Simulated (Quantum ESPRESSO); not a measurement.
# Magnetic state of LaNiO3 from several starts

Does LaNiO3 prefer parallel or opposed moments?

Calculated with Quantum ESPRESSO 7.5; LDA; plane waves with GBRV 1.5 LDA potentials, no spin-orbit coupling.

## (1) Starting point

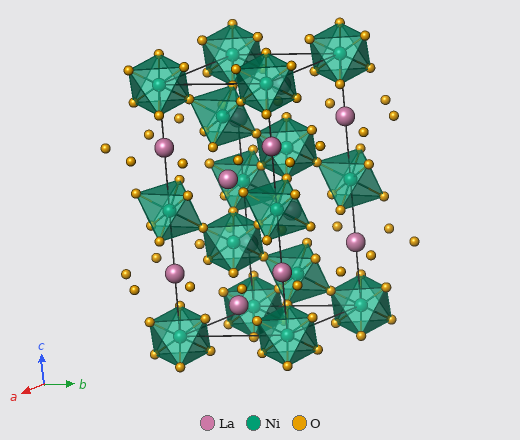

The starting structure, seen slightly off an axis (lanthanum pink, nickel teal, oxygen orange). This picture shows the conventional cell, with its axes. Some periodic images of atoms are drawn too.

The cell comes from the Crystallography Open Database.

## (2) Run 1 (ferro ++)

The signs are those of the starting moments on the seeded atoms, the atoms that are given a moment.

pw.in reads:

```
&CONTROL
  calculation = 'scf'
  prefix = 'pwscf'
  outdir = './tmp'
  pseudo_dir = './pseudo'
  disk_io = 'nowf'
/
&SYSTEM
  ibrav = 0
  nat = 10
  ntyp = 3
  ecutwfc = 40
  ecutrho = 280
  nbnd = 63
  occupations = 'smearing'
  smearing = 'fd'
  degauss = 0.00367493
  nspin = 2
  starting_magnetization(1) = 0
  starting_magnetization(2) = 0.1111
  starting_magnetization(3) = 0
/
&ELECTRONS
  conv_thr = 2d-08
  electron_maxstep = 150
  mixing_beta = 0.3
/
ATOMIC_SPECIES
La    138.9055 la_lda_v1.uspp.F.UPF
Ni     58.6934 ni_lda_v1.4.uspp.F.UPF
O      15.9990 o_lda_v1.2.uspp.F.UPF
CELL_PARAMETERS angstrom
   2.7268000000    1.5743187140    4.3687333333
  -2.7268000000    1.5743187140    4.3687333333
   0.0000000000   -3.1486374281    4.3687333333
ATOMIC_POSITIONS crystal
La      0.2500000000    0.2500000000    0.2500000000
La      0.7500000000    0.7500000000    0.7500000000
Ni      0.0000000000    0.0000000000    0.0000000000
Ni      0.5000000000    0.5000000000    0.5000000000
O       0.7967000000    0.7033000000    0.2500000000
O       0.2500000000    0.7967000000    0.7033000000
O       0.7033000000    0.2500000000    0.7967000000
O       0.2033000000    0.2967000000    0.7500000000
O       0.7500000000    0.2033000000    0.2967000000
O       0.2967000000    0.7500000000    0.2033000000
K_POINTS automatic
4 4 4 0 0 0
```

On the command line:

```sh
$ OMP_NUM_THREADS=1 mpirun -n 4 pw.x -nk 4 -in pw.in > pw.out
```

What it wrote:

```text
Program PWSCF v.7.5 starts

     Message from routine setup:
     using ibrav=0 with symmetry is DISCOURAGED, use correct ibrav instead

     K-points division:     npool     =       4
     Subspace diagonalization in iterative solution of the eigenvalue problem:

     G-vector sticks info
     --------------------
     sticks:   dense  smooth     PW     G-vecs:    dense   smooth      PW
     Sum        2017    1151    345                60097    25971    4183

     Using Slab Decomposition

     bravais-lattice index     =            0
     lattice parameter (alat)  =      10.1764  a.u.
     unit-cell volume          =     759.3628 (a.u.)^3
     number of atoms/cell      =           10
     number of atomic types    =            3
     number of electrons       =        94.00
     number of Kohn-Sham states=           63
     kinetic-energy cutoff     =      40.0000  Ry
     charge density cutoff     =     280.0000  Ry
     scf convergence threshold =      2.0E-08
     mixing beta               =       0.3000
     number of iterations used =            8  plain     mixing
     Exchange-correlation= SLA  PZ   NOGX NOGC
                           (   1   1   0   0   0   0   0)

     celldm(1)=  10.176443  celldm(2)=   0.000000  celldm(3)=   0.000000
     celldm(4)=   0.000000  celldm(5)=   0.000000  celldm(6)=   0.000000

     crystal axes: (cart. coord. in units of alat)
               a(1) = (   0.506356   0.292345   0.811257 )
               a(2) = (  -0.506356   0.292345   0.811257 )
               a(3) = (   0.000000  -0.584690   0.811257 )

     reciprocal axes: (cart. coord. in units 2 pi/alat)
               b(1) = (  0.987447  0.570103  0.410885 )
               b(2) = ( -0.987447  0.570103  0.410885 )
               b(3) = (  0.000000 -1.140206  0.410885 )

     PseudoPot. # 1 for La read from file:
     la_lda_v1.uspp.F.UPF
     Pseudo is Ultrasoft + core correction, Zval = 11.0
     Generated by new atomic code, or converted to UPF format
     Using radial grid of  995 points,  8 beta functions with:
                l(1) =   0
                l(2) =   0
                l(3) =   1
                l(4) =   1
                l(5) =   2
                l(6) =   2
                l(7) =   3
                l(8) =   3
     Q(r) pseudized with  8 coefficients,  rinner =    1.700   1.700   1.700
                                                       1.700   1.700   1.700
                                                       1.700

     PseudoPot. # 2 for Ni read from file:
     ni_lda_v1.4.uspp.F.UPF
     Pseudo is Ultrasoft + core correction, Zval = 18.0
     Generated by new atomic code, or converted to UPF format
     Using radial grid of  865 points,  6 beta functions with:
                l(1) =   0
                l(2) =   0
                l(3) =   1
                l(4) =   1
                l(5) =   2
                l(6) =   2
     Q(r) pseudized with 10 coefficients,  rinner =    0.980   0.980   0.980
                                                       0.980   0.980

     PseudoPot. # 3 for O  read from file:
     o_lda_v1.2.uspp.F.UPF
     Pseudo is Ultrasoft + core correction, Zval =  6.0
     Generated by new atomic code, or converted to UPF format
     Using radial grid of  737 points,  5 beta functions with:
                l(1) =   0
                l(2) =   0
                l(3) =   1
                l(4) =   1
                l(5) =   2
     Q(r) pseudized with  8 coefficients,  rinner =    0.900   0.900   0.900
                                                       0.900   0.900

     atomic species   valence    mass     pseudopotential
     La               11.00   138.90550     La( 1.00)
     Ni               18.00    58.69340     Ni( 1.00)
     O                 6.00    15.99900     O ( 1.00)

     Starting magnetic structure
     atomic species   magnetization
     La              0.000
     Ni              0.111
     O               0.000

     12 Sym. Ops., with inversion, found ( 6 have fractional translation)

   Cartesian axes

     site n.     atom                  positions (alat units)
         1        La     tau(   1) = (   0.0000000  -0.0000000   0.6084427  )
         2        La     tau(   2) = (  -0.0000000  -0.0000000   1.8253281  )
         3        Ni     tau(   3) = (   0.0000000   0.0000000   0.0000000  )
         4        Ni     tau(   4) = (   0.0000000  -0.0000000   1.2168854  )
         5        O      tau(   5) = (   0.0472937   0.2923449   1.4196996  )
         6        O      tau(   6) = (  -0.2768250  -0.1052149   1.4196996  )
         7        O      tau(   7) = (   0.2295313  -0.1871300   1.4196996  )
         8        O      tau(   8) = (  -0.0472937  -0.2923449   1.0140712  )
         9        O      tau(   9) = (   0.2768250   0.1052149   1.0140712  )
        10        O      tau(  10) = (  -0.2295313   0.1871300   1.0140712  )

     number of k points=    13  Fermi-Dirac smearing, width (Ry)=  0.0037
                       cart. coord. in units 2pi/alat
        k(    1) = (   0.0000000   0.0000000   0.0000000), wk =   0.0156250
        k(    2) = (   0.0000000  -0.2850514   0.1027213), wk =   0.0937500
        k(    3) = (   0.0000000   0.5701028  -0.2054425), wk =   0.0468750
        k(    4) = (  -0.2468618  -0.1425257   0.2054425), wk =   0.0937500
        k(    5) = (  -0.2468618   0.7126286  -0.1027213), wk =   0.1875000
        [... 8 further k-points ...]

     Dense  grid:    60097 G-vectors     FFT dimensions: (  60,  60,  60)

     Smooth grid:    25971 G-vectors     FFT dimensions: (  48,  48,  48)

     Check: negative core charge=   -0.000007
     Generating pointlists ...
     new r_m :   0.1894 (alat units)  1.9270 (a.u.) for type    1
     new r_m :   0.1481 (alat units)  1.5067 (a.u.) for type    2
     new r_m :   0.1481 (alat units)  1.5067 (a.u.) for type    3

     Initial potential from superposition of free atoms

     starting charge      89.9427, renormalised to      94.0000

     negative rho (up, down):  8.715E-02 8.715E-02
     Starting wfcs are   90 randomized atomic wfcs

     Self-consistent Calculation

     iteration #  1     ecut=    40.00 Ry     beta= 0.30
     Davidson diagonalization with overlap
     ethr =  1.00E-02,  avg # of iterations =  2.4

     total energy              =   -1044.62732212 Ry
     estimated scf accuracy    <      93.51594058 Ry

     total magnetization       =     1.53 Bohr mag/cell
     absolute magnetization    =     1.72 Bohr mag/cell

     iteration #  2     ecut=    40.00 Ry     beta= 0.30
     Davidson diagonalization with overlap
     ethr =  1.00E-02,  avg # of iterations =  5.0

     total energy              =   -1088.08908478 Ry
     estimated scf accuracy    <      57.69833658 Ry

     total magnetization       =     0.08 Bohr mag/cell
     absolute magnetization    =     0.23 Bohr mag/cell

     iteration #  3     ecut=    40.00 Ry     beta= 0.30
     Davidson diagonalization with overlap
     ethr =  1.00E-02,  avg # of iterations =  2.0

     negative rho (up, down):  3.318E-03 2.406E-03

     total energy              =   -1083.83071873 Ry
     estimated scf accuracy    <      20.72630431 Ry

     total magnetization       =     0.20 Bohr mag/cell
     absolute magnetization    =     0.28 Bohr mag/cell

     [... further iterations left out ...]

     iteration # 17     ecut=    40.00 Ry     beta= 0.30
     Davidson diagonalization with overlap
     ethr =  6.67E-10,  avg # of iterations =  3.9

     negative rho (up, down):  6.538E-02 6.535E-02

     total energy              =   -1085.33470418 Ry
     estimated scf accuracy    <       0.00000032 Ry

     total magnetization       =     0.07 Bohr mag/cell
     absolute magnetization    =     0.08 Bohr mag/cell

     iteration # 18     ecut=    40.00 Ry     beta= 0.30
     Davidson diagonalization with overlap
     ethr =  3.44E-10,  avg # of iterations =  4.5

     negative rho (up, down):  6.538E-02 6.535E-02

     total energy              =   -1085.33471150 Ry
     estimated scf accuracy    <       0.00000025 Ry

     total magnetization       =     0.04 Bohr mag/cell
     absolute magnetization    =     0.05 Bohr mag/cell

     iteration # 19     ecut=    40.00 Ry     beta= 0.30
     Davidson diagonalization with overlap
     ethr =  2.62E-10,  avg # of iterations =  3.1

     negative rho (up, down):  6.537E-02 6.536E-02

     total energy              =   -1085.33471062 Ry
     estimated scf accuracy    <       0.00000003 Ry

     total magnetization       =     0.03 Bohr mag/cell
     absolute magnetization    =     0.03 Bohr mag/cell

     iteration # 20     ecut=    40.00 Ry     beta= 0.30
     Davidson diagonalization with overlap
     ethr =  3.36E-11,  avg # of iterations =  5.2

     negative rho (up, down):  6.537E-02 6.536E-02

     Magnetic moment per site  (integrated on atomic sphere of radius R)
     atom   1 (R=0.189)  charge=  6.5394  magn= -0.0000
     atom   2 (R=0.189)  charge=  6.5394  magn= -0.0000
     atom   3 (R=0.148)  charge= 15.2794  magn=  0.0045
     atom   4 (R=0.148)  charge= 15.2794  magn=  0.0045
     atom   5 (R=0.148)  charge=  5.2764  magn=  0.0005
     atom   6 (R=0.148)  charge=  5.2764  magn=  0.0005
     atom   7 (R=0.148)  charge=  5.2764  magn=  0.0005
     atom   8 (R=0.148)  charge=  5.2764  magn=  0.0005
     atom   9 (R=0.148)  charge=  5.2764  magn=  0.0005
     atom  10 (R=0.148)  charge=  5.2764  magn=  0.0005

     End of self-consistent calculation

     [... lines left out ...]
     the Fermi energy is    12.8583 ev

!    total energy              =   -1085.33471340 Ry
     estimated scf accuracy    <       0.00000001 Ry
     smearing contrib. (-TS)   =      -0.00307545 Ry
     internal energy E=F+TS    =   -1085.33163795 Ry

     The total energy is F=E-TS. E is the sum of the following terms:
     one-electron contribution =    -592.39829033 Ry
     hartree contribution      =     357.86906810 Ry
     xc contribution           =    -211.13521739 Ry
     ewald contribution        =    -639.66719833 Ry

     total magnetization       =     0.01 Bohr mag/cell
     absolute magnetization    =     0.01 Bohr mag/cell

     convergence has been achieved in  20 iterations

=------------------------------------------------------------------------------=
   JOB DONE.
=------------------------------------------------------------------------------=
```

The job ended after 90 s (4 MPI ranks of Arm Neoverse V2, shared host; peak memory 1.1 GiB; 6 min of CPU time).

Spin moment in the atom's sphere by atom:

| atom | spin moment in the atom's sphere (μB) |
| --- | --- |
| La1 | 0.0000 |
| La2 | 0.0000 |
| Ni3 | 0.0045 |
| Ni4 | 0.0045 |
| O5 | 0.0005 |
| O6 | 0.0005 |
| O7 | 0.0005 |
| O8 | 0.0005 |
| O9 | 0.0005 |
| O10 | 0.0005 |

Numbers from this step:

```yaml
smearing_term_ts: 0.04184 eV
magnetization: 0.012 μB
absolute_magnetization: 0.013 μB
final_state: non-magnetic
```

[end of part 1 of 2]

[Logs and program files are shortened in this print: banners, set-up blocks, solver, clock and traceback lines can be left out without a mark of their own.]

[Logs are printed without paths, hosts, clocks, repeated set-up lines and the standing remarks that a program may print on its own settings, such as how far it seeks lower states.]

[Hosts, paths, dates, database ids (printed as entryN), source tags and the programs' standing remarks are cut or masked in the printed files.]

[Where a cell is said to come from a database of computed structures, the database is the Materials Project.]
